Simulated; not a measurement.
EuGa₃Cu: geometry relaxation (part 1 of 3)

The run: geometry relaxation of EuGa₃Cu (5 atoms in the cell). Method and program: DFT PBEsol, scalar-relativistic, plane waves, PAW, spin-polarised.

The structure derives from an entry of the Crystallography Open Database. Figures and captions count atoms from 1; the log counts them from 0 in places.

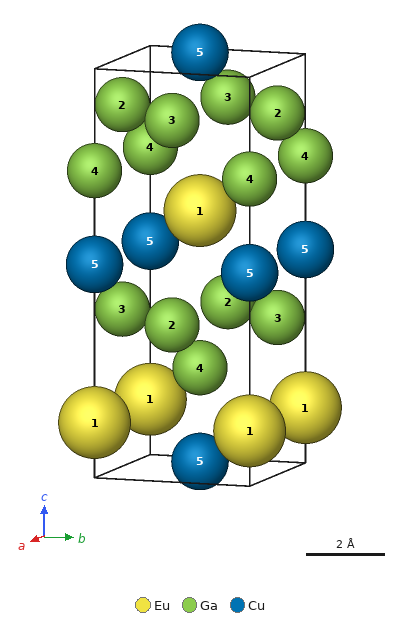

The structure as given in the input (spheres-only view of the cell 2 times as large as that of the calculation, set on its symmetry axes, seen slightly off an axis; atoms are numbered from 1 in the order of the input). An atom can appear more than once, as a periodic image.

## Results in brief

| quantity | value |
| --- | --- |
| outcome | converged |
| space group (tolerance 0.01 Å) | I4mm (107) |
| electrons treated | 75 |
| free energy | −26485.2608 eV |
| Fermi energy | 12.375 eV |
| gap on the k-point mesh | none (metallic) |
| net moment of the cell | 6.76 μB |
| integrated absolute moment | 6.90 μB |
| pressure | −0.02 GPa |
| final volume | 90.95 Å³ |
| largest force (length of the vector) at the end | 0.033 eV/Å |
| final cell | a = 5.985 Å, b = 5.985 Å, c = 5.985 Å, α = 139.12°, β = 139.12°, γ = 59.19° |
| hardware | 8 threads of Intel Xeon (Granite Rapids), 32 GiB of memory available, shared host |
| wall time | 20 s (CPU time 2.3 min) |
| peak memory | 0.74 GiB |

## Notes

The electronic state found may not be the lowest one.

## Input
```yaml
crystal:
  lattice:
    - [-2.13652448, 2.13652448, 5.36265688]
    - [2.13652448, -2.13652448, 5.36265688]
    - [2.13652448, 2.13652448, -5.36265688]
  atoms:
    - { symbol: Eu, position: [0.1352, 0.1352, 0.0], spin: 7.37 }
    - { symbol: Ga, position: [0.884, 0.384, 0.5] }
    - { symbol: Ga, position: [0.384, 0.884, 0.5] }
    - { symbol: Ga, position: [0.75099, 0.75099, 0.0] }
    - { symbol: Cu, position: [0.52181, 0.52181, 0.0] }
basis:
  ecutwfc: 420
kpoints:
  mp_grid: { grid: [6, 6, 6] }
hamiltonian:
  xc: pbesol
scf:
  occupations: { method: gaussian, width: 0.1 }
output:
  forces: true
  stress: true
  eigenvalues: true
  populations: true
  hubbard: { sites: [{ species: Eu, l: f }] }
magnetization:
  spin_polarized: true
relax:
  adjacent_minimum: "off"
  f_tol: 0.05
  max_steps: 80
  cell: { stress_tol: 0.5 }
```

Launched with:
```bash
dft run input.yaml --threads 8 --pin off --max-ram 14336MiB --backend cpu --events-out ev --progress --plain --runs-dir out
```

## What the program printed
```
Warning: where an SCF of this run starts from atoms to list the orders of its open shells, Eu (site 0, from 0) starts with 6.32 μB on its 4f shell and 0.68 μB on its 5d shell, in the place of the 7.37 μB that the deck gives it: its open shells can hold no more by Hund's first rule. To start from spheres of the given moment, type scf.initial_density.shell_occupations: []
basis.fft_grid_basis auto: the FFT boxes are laid along the combinations [[1, 0, 1], [0, 1, 1], [0, 0, 1]] of the cell's own vectors, 4.273, 4.273 and 6.155 Å long. The dense box has 30×30×45 points. Along the cell's own vectors, as sized, it would have 45×45×45, 2.25 times as many. Of the 8 symmetry operations that the crystal satisfies within crystal.symmetry.tolerance (time reversal apart; of a slab, those that keep its plane) the dense box along the cell's own vectors carries 8, and the one as laid loses 6 of those. basis.fft_grid_basis: typed keeps the cell's own vectors: state it where this run's energies or levels are differenced outside the engine with another run's, or held beside a run that keeps those vectors.
Eu: projections on atomic orbitals take those of the free atom [Kr 4d10] 4f7 5s2 5p6 5d0 6s2, of charge +0.00 (hamiltonian.pseudopotentials.projection_atoms); the dataset's partial waves leave at most 1.0e-3 of an orbital's norm unspanned inside its sphere
Engine: dft, x86_64-unknown-linux-gnu
Pseudopotentials: kind: paw
Pseudopotential: Eu, paw, valence charge 17, recommended cutoff 420 eV (normal), Eu.paw
Pseudopotential: Ga, paw, valence charge 13, recommended cutoff 420 eV (normal), Ga.paw
Pseudopotential: Cu, paw, valence charge 19, recommended cutoff 420 eV (normal), Cu.paw
Functional definition: PBEsol
  exchange = pbesol_x
  correlation = pbesol_c
Crystal: 5 atoms, lattice volume = 97.916 Å³
Basis set: ecut = 420 eV, 1929 PW (Γ), FFT grids on a1+a3, a2+a3, a3, exchange–correlation on 60×60×90 points (8 copies of the dense FFT grid, shifted against one another)
Bands: 50, of which v1, the nominal top of the filled ones, is band 38 counted from 1 (37 counted from 0)
Symmetry: 8 space group operations
Space group: I4mm (ITA 107), of the structure as read, at distance tolerance 4.6e-5 Å
Magnetic group: BNS 107.227 (UNI 887), of the structure as read, at distance tolerance 4.6e-5 Å
k-points: 30 of 216 (time reversal used)
Non-local potential: Eu, projectors of the file, l = 0: 3, l = 1: 2, l = 2: 2, l = 3: 3
Non-local potential: Ga, projectors of the file, l = 0: 2, l = 1: 2, l = 2: 3, l = 3: 1
Non-local potential: Cu, projectors of the file, l = 0: 3, l = 1: 2, l = 2: 3, l = 3: 1
PAW form: soft (Blöchl's): semilocal exchange-correlation on the pseudo side does not see the compensation charge
PAW frozen core: Eu, regenerated for the run's functional, and the local potential with it (the file was generated under x = pbe(κ = 0.804, μ = 0.2195149727645171), c = pbe(β = 0.06672455060314922))
PAW frozen core: Ga, regenerated for the run's functional, and the local potential with it (the file was generated under x = pbe(κ = 0.804, μ = 0.2195149727645171), c = pbe(β = 0.06672455060314922))
PAW frozen core: Cu, regenerated for the run's functional, and the local potential with it (the file was generated under x = pbe(κ = 0.804, μ = 0.2195149727645171), c = pbe(β = 0.06672455060314922))
PAW one-centre angular grid: Eu, 590 points (default); XC on 64 Gauss nodes
PAW one-centre angular grid: Ga, 590 points (default); XC on 64 Gauss nodes
PAW one-centre angular grid: Cu, 590 points (default); XC on 64 Gauss nodes
Initial density: superposition of atomic densities (chi_scale 0.1, normalization cell)
Starting moments: Σ|m| = 7.37 μB on 1 of 5 sites
Initial wavefunctions: pseudopotential atomic-orbital guess
Functional: x = pbesol(κ = 0.804, μ = 0.12345679012345678), c = pbesol(β = 0.046)
SCF iter   1: F=—  HF=-26486.791021 eV  |F-HF|=—  |Δ(HF+E_count)|=         —  Δρ=1.14e-1 (↑1.14e-1 ↓1.05e-1)  dr2=3.63e1  dr2_m=3.23e-1  M=6.757 μB ∫|m|=6.975 μB  β_m=0.30  ethr=3.10e-3  ⟨swp⟩=6.3  Hψ=9966  notcnv=0
Mixer restart at iter 1: flushing history
preconditioner: auto → Kerker (q_TF=auto, 2.610 Å⁻¹)  [metal: Δε(μ)=0.002 eV  Ē_g=13.057 eV  σ=0.100 eV  W_gap=0.01  n_scr=32 (ndim 8)  ℏωp=30.3 eV  f_vac=0.000  D(μ)=7.70/eV (n_scr^D=102)]
spin=Collinear: Kerker preconditioning applied to the charge; magnetization (m = ρ↑ − ρ↓) channel mixes plain (no charge-response kernel on spin).
SCF iter   2: F=—  HF=-26486.457500 eV  |F-HF|=—  |Δ(HF+E_count)|=   3.34e-1  Δρ=5.09e-2 (↑5.09e-2 ↓4.83e-2)  dr2=4.89e0  dr2_m=1.07e-1  M=6.684 μB ∫|m|=6.787 μB  β_m=0.26  ethr=3.10e-3  ⟨swp⟩=3.1  Hψ=7590  notcnv=0  defer=198
SCF iter   3: F=—  HF=-26484.808305 eV  |F-HF|=—  |Δ(HF+E_count)|=    1.65e0  Δρ=1.78e-2 (↑1.78e-2 ↓1.38e-2)  dr2=3.41e-1  dr2_m=8.90e-2  M=6.706 μB ∫|m|=6.813 μB  β_m=0.43  ethr=3.10e-3  ⟨swp⟩=2.3  Hψ=6307  notcnv=0  defer=196
SCF iter   4: F=—  HF=-26484.856304 eV  |F-HF|=—  |Δ(HF+E_count)|=   4.80e-2  Δρ=1.53e-2 (↑1.53e-2 ↓1.33e-2)  dr2=5.55e-1  dr2_m=2.93e-2  M=6.736 μB ∫|m|=6.853 μB  β_m=0.70  ethr=4.54e-4  ⟨swp⟩=2.4  Hψ=6380  notcnv=0  defer=188
SCF iter   5: F=—  HF=-26484.953850 eV  |F-HF|=—  |Δ(HF+E_count)|=   9.75e-2  Δρ=6.47e-3 (↑6.47e-3 ↓4.52e-3)  dr2=8.29e-2  dr2_m=4.18e-3  M=6.800 μB ∫|m|=6.914 μB  β_m=0.85  ethr=4.54e-4  ⟨swp⟩=2.5  Hψ=5039  notcnv=0  defer=188
SCF iter   6: F=—  HF=-26484.993484 eV  |F-HF|=—  |Δ(HF+E_count)|=         —  Δρ=3.62e-3 (↑3.62e-3 ↓3.15e-3)  dr2=2.95e-2  dr2_m=3.14e-4  M=6.833 μB ∫|m|=6.945 μB  β_m=0.85  ethr=1.11e-4  ⟨swp⟩=2.6  Hψ=6271  notcnv=0  defer=195
Mixer restart at iter 6: flushing history
SCF iter   7: F=—  HF=-26485.009770 eV  |F-HF|=—  |Δ(HF+E_count)|=   1.63e-2  Δρ=5.72e-3 (↑5.72e-3 ↓4.52e-3)  dr2=6.07e-2  dr2_m=2.45e-3  M=6.858 μB ∫|m|=6.972 μB  β_m=0.62  ethr=3.93e-5  ⟨swp⟩=2.2  Hψ=5838  notcnv=0  defer=195
SCF iter   8: F=—  HF=-26484.984614 eV  |F-HF|=—  |Δ(HF+E_count)|=   2.52e-2  Δρ=1.62e-3 (↑1.62e-3 ↓8.48e-4)  dr2=7.40e-3  dr2_m=3.36e-4  M=6.855 μB ∫|m|=6.967 μB  β_m=0.70  ethr=3.93e-5  ⟨swp⟩=2.0  Hψ=6274  notcnv=0  defer=195
SCF iter   9: F=—  HF=-26484.984575 eV  |F-HF|=—  |Δ(HF+E_count)|=   3.86e-5  Δρ=1.02e-3 (↑1.02e-3 ↓9.99e-4)  dr2=2.76e-3  dr2_m=4.09e-6  M=6.855 μB ∫|m|=6.966 μB  β_m=0.64  ethr=9.87e-6  ⟨swp⟩=2.0  Hψ=5319  notcnv=0  defer=195
SCF iter  10: F=—  HF=-26484.983676 eV  |F-HF|=—  |Δ(HF+E_count)|=   9.00e-4  Δρ=4.81e-4 (↑4.81e-4 ↓4.53e-4)  dr2=6.73e-4  dr2_m=4.54e-7  M=6.860 μB ∫|m|=6.971 μB  β_m=0.82  ethr=3.69e-6  ⟨swp⟩=2.0  Hψ=4986  notcnv=0  defer=195
SCF iter  11: F=—  HF=-26484.983732 eV  |F-HF|=—  |Δ(HF+E_count)|=   5.67e-5  Δρ=3.28e-4 (↑3.28e-4 ↓1.75e-4)  dr2=1.31e-4  dr2_m=1.72e-5  M=6.858 μB ∫|m|=6.969 μB  β_m=0.65  ethr=8.97e-7  ⟨swp⟩=2.0  Hψ=4995  notcnv=0  defer=195
SCF iter  12: F=—  HF=-26484.983670 eV  |F-HF|=—  |Δ(HF+E_count)|=   6.20e-5  Δρ=1.11e-4 (↑1.11e-4 ↓9.75e-5)  dr2=1.97e-5  dr2_m=3.06e-7  M=6.858 μB ∫|m|=6.969 μB  β_m=0.82  ethr=1.75e-7  ⟨swp⟩=2.0  Hψ=5018  notcnv=0  defer=195
SCF iter  13: F=—  HF=-26484.984624 eV  |F-HF|=—  |Δ(HF+E_count)|=   9.54e-4  Δρ=8.60e-5 (↑8.60e-5 ↓3.03e-5)  dr2=8.14e-6  dr2_m=1.30e-6  M=6.858 μB ∫|m|=6.968 μB  β_m=0.91  ethr=2.63e-8  ⟨swp⟩=2.0  Hψ=5073  notcnv=0  defer=195
SCF iter  14: F=—  HF=-26484.984632 eV  |F-HF|=—  |Δ(HF+E_count)|=   8.34e-6  Δρ=1.91e-5 (↑1.91e-5 ↓1.01e-5)  dr2=9.76e-7  dr2_m=4.59e-8  M=6.857 μB ∫|m|=6.968 μB  β_m=0.96  ethr=1.09e-8  ⟨swp⟩=2.0  Hψ=5009  notcnv=0  defer=195
SCF iter  15: F=—  HF=-26484.984633 eV  |F-HF|=—  |Δ(HF+E_count)|=   2.12e-7  Δρ=7.72e-6 (↑7.72e-6 ↓7.03e-6)  dr2=2.01e-7  dr2_m=1.24e-9  M=6.857 μB ∫|m|=6.968 μB  β_m=0.77  ethr=1.30e-9  ⟨swp⟩=2.0  Hψ=5010  notcnv=0  defer=195
SCF iter  16: F=—  HF=-26484.984633 eV  |F-HF|=—  |Δ(HF+E_count)|=   8.93e-8  Δρ=2.84e-6 (↑2.84e-6 ↓1.94e-6)  dr2=2.58e-8  dr2_m=8.35e-10  M=6.857 μB ∫|m|=6.968 μB  β_m=0.75  ethr=2.68e-10  ⟨swp⟩=2.0  Hψ=4883  notcnv=0  defer=195
SCF iter  17: F=-26484.984633 eV  HF=-26484.984633 eV  |F-HF|=4.63e-8  |Δ(HF+E_count)|=   7.72e-9  Δρ=5.52e-6 (↑5.52e-6 ↓9.10e-7)  dr2=4.19e-8  dr2_m=6.50e-9  M=6.857 μB ∫|m|=6.968 μB  ethr=3.44e-11  ⟨swp⟩=9.1  Hψ=13313  notcnv=0
SCF 1 converged in 17 iterations: F = -26484.984633 eV  dr2 = 4.19e-8
  greatest PAW one-centre occupation: 1.000 electrons in one spin orbital (limit 2), on the Cu atom at site 4 (counted from 0), in its partial waves of l = 0
relax step   1: F+E_penalty+E_count = -26484.98463256 eV  Δ(F+E_penalty+E_count) = +0.000e0 eV  max|allowed force component| = 9.756e-1 eV/Å  Δτ_max = 0.0000 Å  P = -4.439 GPa  Ω = 97.916 Å³  (17 SCF iters, dr2 threshold 1.00e-7 eV, accepted)
Crystal: 5 atoms, lattice volume = 91.643 Å³
Basis set: ecut = 420 eV, 1765 PW (Γ), FFT grids on a1+a3, a2+a3, a3, exchange–correlation on 60×60×90 points (8 copies of the dense FFT grid, shifted against one another)
Initial density: handed on by an earlier stage of this run
Starting moments: Σ|m| = 7.37 μB on 1 of 5 sites; this step starts from the density that it was given
Initial wavefunctions: those handed on with the density
iter 1 solved again at ethr=4.03e-4 eV; its pass at ethr=3.10e-3 eV (dr2=3.02e-1 eV) is discarded
```
